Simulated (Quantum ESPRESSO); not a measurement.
# A hop: V_O in Al₂O₃

An O vacancy in Al₂O₃ (R3̄c), in a supercell of 80 atoms. A path for an O atom between two relaxed sites was found by the nudged elastic band method with three images, the highest of which climbs to the saddle (PBEsol, Quantum ESPRESSO). Points are images; the line only guides the eye.

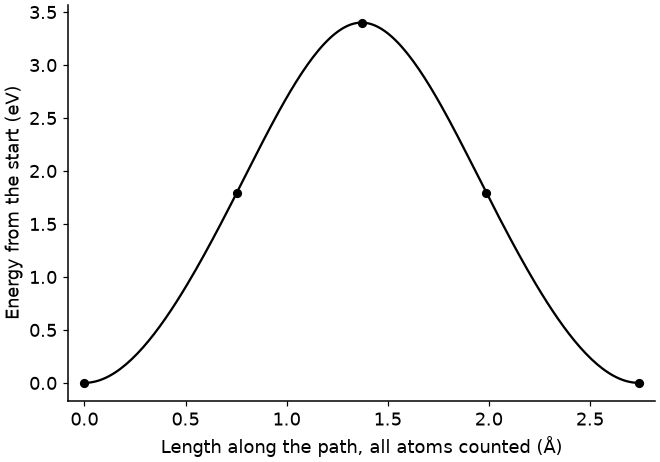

The barrier is 3.40 eV, the same both ways to within 0.01 eV. With an assumed attempt frequency of 10¹³ per second, that means practically no hops at 400 K.

Unless a measurement is named, the values are calculated.

Run time: 14 min on 4 MPI ranks of Arm Neoverse V2, shared host (Quantum ESPRESSO's neb.x, nudged elastic band, PBEsol, Al32O47, 79 atoms, cutoff 489.8 eV).

[This study's Quantum ESPRESSO runs used version 7.5.]
